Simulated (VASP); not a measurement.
# Density of states of YRh by PBEsol and PBEsol with spin–orbit coupling

YRh, cubic, space group Pm3̄m (No. 221); a = 3.407 Å. The same cell was run in VASP with PBEsol and PBEsol with spin–orbit coupling. Each set counts from its own Fermi level. Curves are smoothed (Gaussian, σ = 0.1 eV). Projections count the spheres around the atoms, so they don't add up to the total.

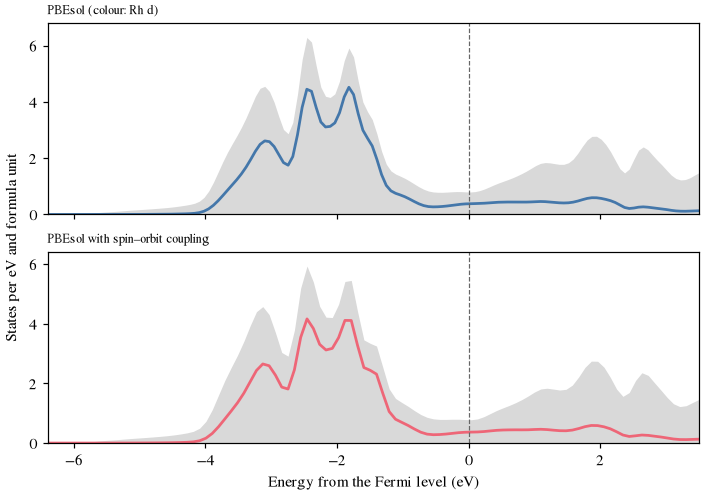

Means are taken over the group of filled bands that holds most of a shell.

| level | states at the Fermi level (per eV and formula unit) | mean energy of filled Rh d (eV) |
| --- | --- | --- |
| PBEsol | 0.79 | −2.25 |
| PBEsol with spin–orbit coupling | 0.78 | −2.26 |

The mean energies in the table differ by less than 0.1 eV. A mean energy doesn't show how spin–orbit coupling splits a shell; the curves do.

Values given without a source come from calculations.

Run times and hardware (VASP, SCF and DOS, YRh, 2 atoms, k-mesh 10×10×10, cutoff 400 eV), all on 2 MPI ranks of AMD EPYC 7R43 (Zen 3), shared host:

| level | wall time |
| --- | --- |
| PBEsol | 23 s |
| PBEsol, spin-orbit | 73 s |
